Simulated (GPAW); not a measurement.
Consider MgSe (Fm-3m).

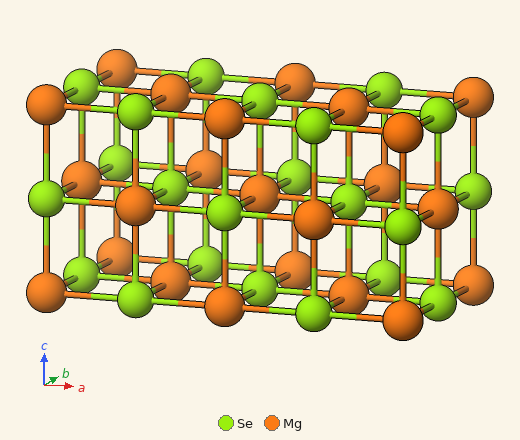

The structure (selenium green, magnesium orange). 2×1×1 conventional cells are drawn. Some periodic images of atoms are drawn too.

```cif
data_structure
_symmetry_space_group_name_H-M 'P 1'
_symmetry_Int_Tables_number 1
_cell_length_a 3.8544
_cell_length_b 3.8544
_cell_length_c 3.8544
_cell_angle_alpha 60.000
_cell_angle_beta 60.000
_cell_angle_gamma 60.000
_cell_volume 40.49
loop_
_atom_site_label
_atom_site_type_symbol
_atom_site_fract_x
_atom_site_fract_y
_atom_site_fract_z
_atom_site_occupancy
Se1 Se 0.50000 0.50000 0.50000 1
Mg2 Mg 0.00000 0.00000 0.00000 1
```

Absorber: atom 1, with 6 Mg at 2.73 Å (octahedral, site symmetry m-3m). Method: GPAW, revPBE, full core hole (charged cell), 8-atom cell with 5.5 Å between holes, 4×4×4 k points, dipole transitions, Gaussian full width 2.33 eV up to 4 eV, rising linearly to 3.5 eV at 25 eV.

The database entry behind the starting cell differs from later determinations by our own check (0.1 to 0.3 % short, probably kX units), so it need not match the best structure at ambient conditions.

What does the Se K edge look like?

Main maxima up to 28 eV above the zero (height): 6.6 eV (1.79) and 15.8 eV (1.17). A K edge sees empty p states on the absorber. 

The Se K spectrum (energy from the lowest empty level; intensity scaled to a mean of 1 over the first 20 eV):

```
E (eV)  intensity
  -2.0       0.00
  -0.5       0.03
   1.0       0.27
   2.5       0.75
   4.0       1.15
   5.5       1.61
   7.0       1.77
   8.5       1.31
  10.0       0.89
  11.5       0.68
  13.0       0.68
  14.5       0.98
  16.0       1.16
  17.5       1.01
  19.0       0.86
  20.5       0.73
  22.0       0.74
  23.5       0.72
  25.0       0.75
  26.5       0.82
  28.0       0.86
```

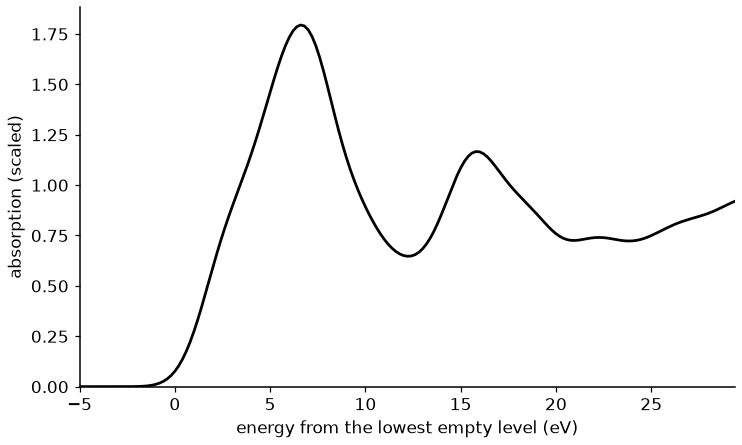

The Se K edge.

The script folds with a Gaussian, whereas the core hole's own line is a Lorentzian, so the onset is too steep and the first peak too high. The holes are only 5.5 Å apart, so the shape is probably not converged with cell size; no larger cell was run here. The structure is a published determination, not relaxed.

What the underlying runs cost (GPAW, revPBE, MgSe, cutoff 430 eV), all on 2 MPI ranks of Arm Neoverse V2, shared host:

| run | atoms | k-mesh | spectrum's k-mesh | empty bands | core hole | wall time |
| --- | --- | --- | --- | --- | --- | --- |
| SCF | 2 | 8×8×8 | – | – | – | 4.8 s |
| core-level spectrum | 8 | 4×4×4 | 4×4×4 | 99 | FCH | 62 s |

[Banner, clock and machine lines of the logs are left out without a mark of their own.]

[Logs are printed without paths, hosts, clocks, repeated set-up lines and the standing remarks that a program may print on its own settings, such as how far it seeks lower states.]

[Hosts, paths, dates, database ids (printed as entryN), source tags and the programs' standing remarks are cut or masked in the printed files.]

[Lists of maxima count a maximum above −3 eV only where it reaches 4 % of the highest in the window and stands out from its surroundings by 2 % of it (1.5 % where it reaches 55 %); shoulders and weaker maxima are passed over, and of the rest the first, up to two pre-edge ones and the few strongest are named.]
